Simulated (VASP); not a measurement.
# Bands of CdSe along high-symmetry lines

CdSe (space group F4̄3m, No. 216), a = 6.221 Å. The bands below were calculated in VASP with the LDA functional (7 × 7 × 7 k-points). Zero is the top of the valence band.

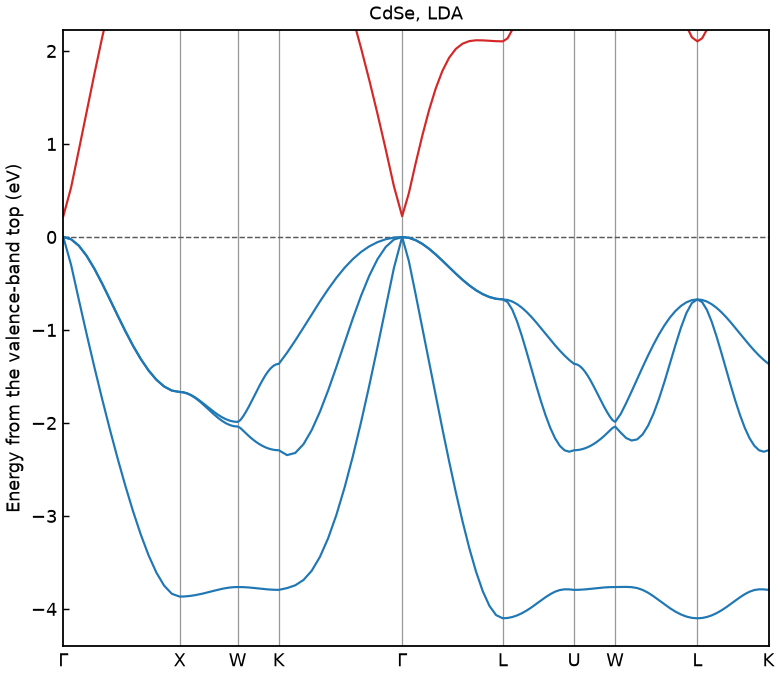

**Where on the path is the highest filled state?** At Γ.

**Where is the bottom of the conduction band?** At Γ.

**Is the gap on this path direct, and how large is it?** Direct, 0.22 eV.

LDA as a rule gives too small a gap, so the measured one is probably larger. Spin–orbit coupling isn't included.

Run time: 48 s on 2 MPI ranks of AMD EPYC 7R43 (Zen 3), shared host (VASP, SCF and bands, LDA, CdSe, 2 atoms, k-mesh 7×7×7, cutoff 400 eV).
